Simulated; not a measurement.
**Ta: energies, forces and stress near the listed structure**

How do energy, forces, pressure and gap of Ta change under moves of single atoms, swapped elements, distortions that keep the symmetry? Each case is one self-consistent run.

Program: an electronic-structure code. Level of theory: DFT PBE, scalar-relativistic, plane waves, PAW. These are calculated values, not measurements.

### Step 1. The system as given

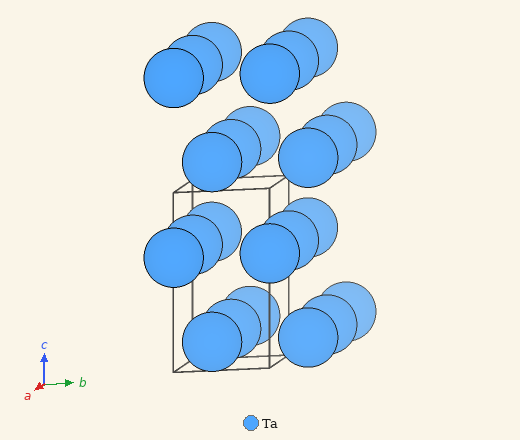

Start, viewed slightly off an axis; tantalum blue. 3×2×2 cells are drawn.

Coordinates:

```xyz
2
Lattice="2.9004 0.0000 0.0000 -1.4502 2.5118 0.0000 0.0000 0.0000 5.1663" Properties=species:S:1:pos:R:3 pbc="T T T"
Ta    1.4502    0.8373    3.8747
Ta    0.0000    1.6745    1.2916
```

The structure comes from the Materials Project (structure only).

### Step 2. One atom moved

What differs from the listed cell: atom 2 (Ta) moved by 0.38 Å.

Input file input.yaml:

```yaml
crystal:
  lattice:
    - [2.9003720726, 0.0, 0.0]
    - [-1.4501860363, 2.5117958953, 0.0]
    - [0.0, 0.0, 5.166274]
  atoms:
    - { symbol: Ta, position: [0.66666667, 0.33333333, 0.75] }
    - { symbol: Ta, position: [0.3393836529, 0.7434762549, 0.190465798] }
basis:
  ecutwfc: 420
kpoints:
  mp_grid: { grid: [15, 15, 8] }
hamiltonian:
  xc: pbe
scf:
  occupations: { method: gaussian, width: 0.1 }
output:
  forces: true
  stress: true
  eigenvalues: true
```

The run is started by

```console
$ dft run input.yaml --threads 1 --pin off --max-ram 1331MiB --backend cpu --events-out ev --progress --plain --runs-dir out
```

What it wrote (excerpt; [...] marks lines left out):

```text
Warning: RAYON_NUM_THREADS=1 ignored (pool sized by the plan → 1); use --threads N
[...]
Pseudopotentials: kind: paw
Pseudopotential: Ta, paw, valence charge 13, recommended cutoff 420 eV (normal), Ta.paw
Functional definition: PBE
[...]
Crystal: 2 atoms, lattice volume = 37.637 Å³
Basis set: ecut = 420 eV, 725 PW (Γ), exchange–correlation on 40×40×72 points (8 copies of the dense FFT grid, shifted against one another)
Bands: 17, of which v1, the nominal top of the filled ones, is band 13 counted from 1 (12 counted from 0)
Symmetry: 2 space group operations
Space group: P-1 (ITA 2), of the structure as read, at distance tolerance 3.4e-5 Å
k-points: 901 of 1800
[...]
SCF iter   1: F=—  HF=-19863.473165 eV  |F-HF|=—  |Δ(HF+E_count)|=         —  Δρ=7.00e-3  dr2=2.26e-2  ethr=1.77e-3  ⟨swp⟩=5.4  Hψ=69634  notcnv=0
[...]
SCF iter   6: F=-19863.468455 eV  HF=-19863.468455 eV  |F-HF|=4.48e-9  |Δ(HF+E_count)|=   6.31e-8  Δρ=4.84e-6  dr2=1.00e-8  ethr=3.85e-10  ⟨swp⟩=5.8  Hψ=64953  notcnv=0
[...]
SCF converged after 6 iterations
Free energy (F): -19863.468455 eV
[...]
E sigma→0 (E₀):  -19863.461422 eV
Entropy (-TS):   -0.014067 eV (-7.034 meV/atom)
Fermi energy:    18.179763 eV
[...]
--- Forces (eV/Å), atoms counted from 1 ---
  atom   1  Ta     0.31309760    -0.14679063    -3.17583004
  atom   2  Ta    -0.31309760     0.14679063     3.17583004
[...]
--- Stress (GPa, compression-positive) ---
        2.274914       1.563876      -1.838074
        1.563876      10.461379       1.993158
       -1.838073       1.993157       6.826326
  P = ⅓ Tr σ = 6.5209 GPa (65.209 kbar)
--- Band table (eV; the first three rows and the last of 901) ---
  k-point 0: bands = ["-49.4061", "-49.3019", "-16.5073", "-15.4655", "-15.4592", "-15.4074", "-15.3467", "-15.2686", "10.0148", "13.1626", "17.1604", "18.4751", "18.6736", "18.7215", "19.0037", "19.3556", "20.7284"]
[...]
```

It took 62 s on 1 thread of an x86-64 CPU, shared host; peak memory 0.71 GiB.

### Step 3. A change within the space group

The change: strain xx, yy, zz, yz, xz, xy = +7.9, +7.9, -1.1, +0.0, +0.0, +0.0 %.

Input file input.yaml:

```yaml
crystal:
  lattice:
    - [3.1286313547, 0.0, 0.0]
    - [-1.5643156774, 2.7094742323, 0.0]
    - [0.0, 0.0, 5.1078951038]
  atoms:
    - { symbol: Ta, position: [0.66666667, 0.33333333, 0.75] }
    - { symbol: Ta, position: [0.33333333, 0.66666667, 0.25] }
basis:
  ecutwfc: 420
kpoints:
  mp_grid: { grid: [18, 18, 8] }
hamiltonian:
  xc: pbe
scf:
  occupations: { method: gaussian, width: 0.1 }
output:
  forces: true
  stress: true
  eigenvalues: true
  populations: true
```

The run is started by

```console
$ dft run input.yaml --threads 1 --pin off --max-ram 1331MiB --backend cpu --events-out ev --progress --plain --runs-dir out
```

What it wrote (excerpt; [...] marks lines left out):

```text
Warning: RAYON_NUM_THREADS=1 ignored (pool sized by the plan → 1); use --threads N
[...]
[... 3 set-up lines as earlier in the session ...]
[...]
Crystal: 2 atoms, lattice volume = 43.299 Å³
Basis set: ecut = 420 eV, 833 PW (Γ), exchange–correlation on 48×48×72 points (8 copies of the dense FFT grid, shifted against one another)
Bands: 17, of which v1, the nominal top of the filled ones, is band 13 counted from 1 (12 counted from 0)
Symmetry: 24 space group operations
Space group: P63/mmc (ITA 194), of the structure as read, at distance tolerance 3.5e-5 Å
k-points: 185 of 2592
[...]
SCF iter   1: F=—  HF=-19863.433883 eV  |F-HF|=—  |Δ(HF+E_count)|=         —  Δρ=5.77e-3  dr2=9.18e-3  ethr=1.77e-3  ⟨swp⟩=5.0  Hψ=13853  notcnv=0
[...]
SCF iter   6: F=-19863.433163 eV  HF=-19863.433163 eV  |F-HF|=4.26e-10  |Δ(HF+E_count)|=   1.89e-8  Δρ=3.85e-6  dr2=4.39e-9  ethr=3.85e-10  ⟨swp⟩=4.8  Hψ=11352  notcnv=0
[...]
SCF converged after 6 iterations
Free energy (F): -19863.433163 eV
[...]
E sigma→0 (E₀):  -19863.424350 eV
Entropy (-TS):   -0.017626 eV (-8.813 meV/atom)
Fermi energy:    15.511268 eV
[...]
--- Forces (eV/Å), atoms counted from 1 ---
  atom   1  Ta     0.00000000     0.00000000     0.00000000
  atom   2  Ta    -0.00000000    -0.00000000     0.00000000
[...]
--- Stress (GPa, compression-positive) ---
      -23.786355      -0.000000       0.000000
        0.000000     -23.786355       0.000000
        0.000000       0.000000     -14.878972
  P = ⅓ Tr σ = -20.8172 GPa (-208.172 kbar)
--- Band table (eV; the first three rows and the last of 185) ---
  k-point 0: bands = ["-52.5123", "-52.4669", "-19.2349", "-18.7406", "-18.7406", "-18.6551", "-18.6551", "-18.6111", "7.8698", "11.3064", "15.6924", "15.8238", "15.8916", "15.8916", "16.5241", "16.5241", "17.3776"]
[...]
--- Löwdin populations: 2 sites ---
  site symbol       q [e]
     0     Ta     12.8705
     1     Ta     12.8705
  spilling = 0.009962 (of n_electrons = 26.000000)
```

Wall time 17 s (1 thread of an x86-64 CPU, shared host); peak memory 0.4 GiB.

Site by site:

| atom | Löwdin electrons |
| --- | --- |
| Ta1 | 12.87 |
| Ta2 | 12.87 |

The Löwdin counts miss 0.26 of the 26 electrons, which the atomic orbitals do not span, so they are no charges.

### Step 4. A change within the space group

Against the listed cell: strain xx, yy, zz, yz, xz, xy = -4.8, -4.8, +1.2, +0.0, +0.0, +0.0 %.

input.yaml: that of step 3 with these lines changed.

```diff
@@ -2,5 +2,5 @@
   lattice:
-    - [3.1286313547, 0.0, 0.0]
-    - [-1.5643156774, 2.7094742323, 0.0]
-    - [0.0, 0.0, 5.1078951038]
+    - [2.7609221833, 0.0, 0.0]
+    - [-1.3804610917, 2.3910287487, 0.0]
+    - [0.0, 0.0, 5.2278559861]
   atoms:
```

The run is started by

```console
$ dft run input.yaml --threads 1 --pin off --max-ram 1331MiB --backend cpu --events-out ev --progress --plain --runs-dir out
```

What it wrote (excerpt; [...] marks lines left out):

```text
Warning: RAYON_NUM_THREADS=1 ignored (pool sized by the plan → 1); use --threads N
[...]
[... 3 set-up lines as earlier in the session ...]
[...]
Crystal: 2 atoms, lattice volume = 34.511 Å³
Basis set: ecut = 420 eV, 659 PW (Γ), exchange–correlation on 40×40×72 points (8 copies of the dense FFT grid, shifted against one another)
Bands: 17, of which v1, the nominal top of the filled ones, is band 13 counted from 1 (12 counted from 0)
[... 1 set-up line as earlier in the session ...]
Space group: P63/mmc (ITA 194), of the structure as read, at distance tolerance 3.3e-5 Å
k-points: 185 of 2592
[...]
SCF iter   1: F=—  HF=-19863.695508 eV  |F-HF|=—  |Δ(HF+E_count)|=         —  Δρ=6.58e-3  dr2=1.49e-2  ethr=1.77e-3  ⟨swp⟩=5.2  Hψ=14401  notcnv=0
[...]
SCF iter   6: F=-19863.690364 eV  HF=-19863.690364 eV  |F-HF|=1.46e-11  |Δ(HF+E_count)|=   1.49e-8  Δρ=2.25e-6  dr2=5.06e-10  ethr=7.74e-11  ⟨swp⟩=2.5  Hψ=10587  notcnv=0
[...]
SCF converged after 6 iterations
Free energy (F): -19863.690364 eV
[...]
E sigma→0 (E₀):  -19863.683856 eV
Entropy (-TS):   -0.013016 eV (-6.508 meV/atom)
Fermi energy:    19.986639 eV
[...]
--- Forces (eV/Å), atoms counted from 1 ---
  atom   1  Ta    -0.00000000     0.00000000    -0.00000000
  atom   2  Ta     0.00000000    -0.00000000     0.00000000
[...]
--- Stress (GPa, compression-positive) ---
       26.325988       0.000000       0.000000
        0.000000      26.325988       0.000000
        0.000000       0.000000       6.173659
  P = ⅓ Tr σ = 19.6085 GPa (196.085 kbar)
--- Band table (eV; the first three rows and the last of 185) ---
  k-point 0: bands = ["-47.3546", "-47.2896", "-14.4449", "-13.5255", "-13.1297", "-13.1297", "-13.0564", "-13.0564", "11.5392", "14.6606", "18.6642", "19.6294", "20.7027", "20.7027", "21.1926", "21.1926", "23.8340"]
[...]
--- Löwdin populations: 2 sites ---
  site symbol       q [e]
     0     Ta     12.9210
     1     Ta     12.9210
  spilling = 0.006076 (of n_electrons = 26.000000)
```

Wall time 15 s (1 thread of an x86-64 CPU, shared host); peak memory 0.37 GiB.

Per atom:

| atom | Löwdin electrons |
| --- | --- |
| Ta1 | 12.92 |
| Ta2 | 12.92 |

The Löwdin counts miss 0.16 of the 26 electrons, which the atomic orbitals do not span, so they are no charges.

### Step 5. A change within the space group

Against the listed cell: strain xx, yy, zz, yz, xz, xy = +0.1, +0.1, -8.9, +0.0, +0.0, +0.0 %.

input.yaml: that of step 4 with these lines changed.

```diff
@@ -2,5 +2,5 @@
   lattice:
-    - [2.7609221833, 0.0, 0.0]
-    - [-1.3804610917, 2.3910287487, 0.0]
-    - [0.0, 0.0, 5.2278559861]
+    - [2.9030114112, 0.0, 0.0]
+    - [-1.4515057056, 2.5140816296, 0.0]
+    - [0.0, 0.0, 4.7060106493]
   atoms:
@@ -20,2 +20 @@
   eigenvalues: true
-  populations: true
```

The run is started by

```console
$ dft run input.yaml --threads 1 --pin off --max-ram 1331MiB --backend cpu --events-out ev --progress --plain --runs-dir out
```

What it wrote (excerpt; [...] marks lines left out):

```text
Warning: RAYON_NUM_THREADS=1 ignored (pool sized by the plan → 1); use --threads N
[...]
[... 3 set-up lines as earlier in the session ...]
[...]
Crystal: 2 atoms, lattice volume = 34.346 Å³
Basis set: ecut = 420 eV, 687 PW (Γ), exchange–correlation on 40×40×64 points (8 copies of the dense FFT grid, shifted against one another)
Bands: 17, of which v1, the nominal top of the filled ones, is band 13 counted from 1 (12 counted from 0)
[... 2 set-up lines as earlier in the session ...]
k-points: 185 of 2592
[...]
SCF iter   1: F=—  HF=-19863.680381 eV  |F-HF|=—  |Δ(HF+E_count)|=         —  Δρ=6.96e-3  dr2=1.16e-2  ethr=1.77e-3  ⟨swp⟩=5.1  Hψ=13776  notcnv=0
[...]
SCF iter   6: F=-19863.676826 eV  HF=-19863.676826 eV  |F-HF|=2.18e-11  |Δ(HF+E_count)|=   9.43e-9  Δρ=3.74e-6  dr2=1.62e-9  ethr=1.42e-10  ⟨swp⟩=2.5  Hψ=10656  notcnv=0
[...]
SCF converged after 6 iterations
Free energy (F): -19863.676826 eV
[...]
E sigma→0 (E₀):  -19863.671005 eV
Entropy (-TS):   -0.011642 eV (-5.821 meV/atom)
Fermi energy:    20.204811 eV
[...]
--- Forces (eV/Å), atoms counted from 1 ---
  atom   1  Ta     0.00000000     0.00000000     0.00000000
  atom   2  Ta    -0.00000000    -0.00000000     0.00000000
[...]
--- Stress (GPa, compression-positive) ---
       14.487769       0.000000       0.000000
        0.000000      14.487769       0.000000
        0.000000       0.000000      28.423560
  P = ⅓ Tr σ = 19.1330 GPa (191.330 kbar)
--- Band table (eV; the first three rows and the last of 185) ---
  k-point 0: bands = ["-47.2274", "-47.0907", "-14.4804", "-13.3293", "-13.3293", "-13.1436", "-13.1436", "-13.0834", "11.5937", "15.0837", "20.4935", "20.4935", "20.5234", "21.1772", "21.4066", "21.4066", "22.4719"]
[...]
```

It took 14 s on 1 thread of an x86-64 CPU, shared host; peak memory 0.38 GiB.

### Step 6. One element swapped, cell strained: Ta → Pt, first probe

Against the listed cell: Pt takes all sites of Ta, and lengths are scaled by 0.880 as a first guess of the size; strain xx, yy, zz, yz, xz, xy = -0.8, -0.8, -0.8, +0.0, +0.0, +0.0 %.

Input file input.yaml:

```yaml
crystal:
  lattice:
    - [2.5320619441, 0.0, 0.0]
    - [-1.2660309721, 2.1928299676, 0.0]
    - [0.0, 0.0, 4.5102233303]
  atoms:
    - { symbol: Pt, position: [0.66666667, 0.33333333, 0.75] }
    - { symbol: Pt, position: [0.33333333, 0.66666667, 0.25] }
basis:
  ecutwfc: 420
kpoints:
  mp_grid: { grid: [9, 9, 4] }
hamiltonian:
  xc: pbe
scf:
  occupations: { method: gaussian, width: 0.1 }
output:
  forces: true
  stress: true
  eigenvalues: true
```

The run is started by

```console
$ dft run input.yaml --threads 1 --pin off --max-ram 1331MiB --backend cpu --events-out ev --progress --plain --runs-dir out
```

What it wrote (excerpt; [...] marks lines left out):

```text
[...]
SCF converged after 6 iterations
Free energy (F): -25044.212843 eV
[...]
E sigma→0 (E₀):  -25044.202850 eV
Entropy (-TS):   -0.019987 eV (-9.994 meV/atom)
Fermi energy:    29.620742 eV
[...]
--- Forces (eV/Å), atoms counted from 1 ---
  atom   1  Pt     0.00000000    -0.00000000     0.00000000
  atom   2  Pt     0.00000000     0.00000000     0.00000000
[...]
--- Stress (GPa, compression-positive) ---
      115.165984      -0.000000       0.000000
       -0.000000     115.165984       0.000000
        0.000000       0.000000      85.621014
  P = ⅓ Tr σ = 105.3177 GPa (1053.177 kbar)
--- Band table (eV; the first three rows and the last of 36) ---
  k-point 0: bands = ["-69.5462", "-69.4926", "-24.0820", "-23.4566", "-23.4566", "-23.3795", "-23.3795", "-23.3510", "17.2982", "19.9545", "23.7143", "24.7232", "24.7232", "25.2127", "25.2127", "27.2893", "27.2893", "27.7036", "29.4013", "29.4013", "35.7477", "44.2901"]
[...]
```

It took 3.3 s on 1 thread of an x86-64 CPU, shared host; peak memory 0.3 GiB.

### Step 7. One element swapped, cell strained: Ta → Pt

input.yaml: that of step 6 with these lines changed.

```diff
@@ -11,3 +11,3 @@
 kpoints:
-  mp_grid: { grid: [9, 9, 4] }
+  mp_grid: { grid: [18, 18, 10] }
 hamiltonian:
@@ -20 +20,2 @@
   eigenvalues: true
+  populations: true
```

The run is started by

```console
$ dft run input.yaml --threads 1 --pin off --max-ram 1331MiB --backend cpu --events-out ev --progress --plain --runs-dir out
```

What it wrote (excerpt; [...] marks lines left out):

```text
Warning: RAYON_NUM_THREADS=1 ignored (pool sized by the plan → 1); use --threads N
[...]
[... 1 set-up line as earlier in the session ...]
Pseudopotential: Pt, paw, valence charge 18, recommended cutoff 420 eV (normal), Pt.paw
[... 1 set-up line as earlier in the session ...]
[...]
Crystal: 2 atoms, lattice volume = 25.042 Å³
Basis set: ecut = 420 eV, 513 PW (Γ), exchange–correlation on 36×36×64 points (8 copies of the dense FFT grid, shifted against one another)
Bands: 22, of which v1, the nominal top of the filled ones, is band 18 counted from 1 (17 counted from 0)
[... 1 set-up line as earlier in the session ...]
Space group: P63/mmc (ITA 194), of the structure as read, at distance tolerance 2.9e-5 Å
k-points: 222 of 3240
[...]
SCF iter   1: F=—  HF=-25044.215992 eV  |F-HF|=—  |Δ(HF+E_count)|=         —  Δρ=9.94e-3  dr2=9.97e-3  ethr=1.77e-3  ⟨swp⟩=5.1  Hψ=19789  notcnv=0
[...]
SCF iter   6: F=-25044.214766 eV  HF=-25044.214766 eV  |F-HF|=6.84e-10  |Δ(HF+E_count)|=   2.18e-8  Δρ=5.43e-6  dr2=3.94e-9  ethr=2.78e-10  ⟨swp⟩=4.5  Hψ=16769  notcnv=0
[...]
SCF converged after 6 iterations
Free energy (F): -25044.214766 eV
[...]
E sigma→0 (E₀):  -25044.209071 eV
Entropy (-TS):   -0.011390 eV (-5.695 meV/atom)
Fermi energy:    29.687876 eV
[...]
--- Forces (eV/Å), atoms counted from 1 ---
  atom   1  Pt     0.00000000    -0.00000000     0.00000000
  atom   2  Pt    -0.00000000     0.00000000     0.00000000
[...]
--- Stress (GPa, compression-positive) ---
      115.975350       0.000000       0.000000
        0.000000     115.975350       0.000000
        0.000000       0.000000      84.240129
  P = ⅓ Tr σ = 105.3969 GPa (1053.969 kbar)
--- Band table (eV; the first three rows and the last of 222) ---
[... band rows left out ...]
[...]
--- Löwdin populations: 2 sites ---
  site symbol       q [e]
     0     Pt     17.8404
     1     Pt     17.8404
  spilling = 0.008868 (of n_electrons = 36.000000)
```

It took 16 s on 1 thread of an x86-64 CPU, shared host; peak memory 0.38 GiB.

Site by site:

| atom | Löwdin electrons |
| --- | --- |
| Pt1 | 17.84 |
| Pt2 | 17.84 |

The Löwdin counts miss 0.32 of the 36 electrons, which the atomic orbitals do not span, so they are no charges.

### Step 8. A run with other settings

input.yaml: that of step 7 with these lines changed.

```diff
@@ -9,3 +9,3 @@
 basis:
-  ecutwfc: 420
+  ecutwfc: "30 meV"
 kpoints:
@@ -16,6 +16,6 @@
   occupations: { method: gaussian, width: 0.1 }
+  max_iter: 50
 output:
   forces: true
+  eigenvalues: true
   stress: true
-  eigenvalues: true
-  populations: true
```

The run is started by

```console
$ dft run input.yaml --threads 1 --pin off --max-ram 1331MiB --backend cpu --events-out ev --progress --plain --runs-dir out
```

What it wrote:

```text
Error: inconsistent input (basis.ecutwfc, kpoints): the smallest per-k basis holds n_pw = 0 plane waves (k-point 1, counted from 0 among those solved) but the deck needs at least 19 band(s) per channel, and no run solves more bands than the smallest per-k basis has plane waves; raise basis.ecutwfc until the smallest per-k basis, which caps the automatic band count, holds at least 19 plane waves
```

Run time: 0.27 s. Hardware: 1 thread, shared host; peak memory 0.08 GiB.

### Step 9. What went wrong

The run ended at the input check. Its message: «inconsistent input (basis.ecutwfc, kpoints): the smallest per-k basis holds n_pw = 0 plane waves (k-point 1, counted from 0 among those solved) but the deck needs at least 19 band(s) per channel ...»

Look at the input: basis.ecutwfc is 30 meV. A slip in the unit of the value. At this value the smallest basis holds 0 plane waves, fewer than the 19 bands to be solved.

Fix: set basis.ecutwfc to 420.

### Step 10. All points side by side

```
step                                         case  energy (meV/atom)  pressure (GPa)  largest force (eV/Å)  gap on the mesh (eV)
   2                               one atom moved               +0.0             6.5                  3.19                  0.00
   3              a change within the space group             +18.5*           -20.8                  0.00                  0.00
   4              a change within the space group            -111.2*            19.6                  0.00                  0.00
   5              a change within the space group            -104.8*            19.1                  0.00                  0.00
   7  one element swapped, cell strained: Ta → Pt                n/a           105.4                  0.00                  0.00
```

Energies are counted from step 2, with the smearing taken to zero; a star marks another k mesh, which can shift energies by itself, so starred rows don't rank against the others. Other atoms or functionals have another zero of energy (n/a). A gap of 0.00 means none on the mesh at this level.

In words: Among the distorted cells of the listed formula and level the largest force, 3.19 eV/Å, comes in step 2, shared by 2 atoms. The distorted cells of the listed formula and level show no gap on the mesh. The runs treat Pt, Ta without spin-orbit coupling.
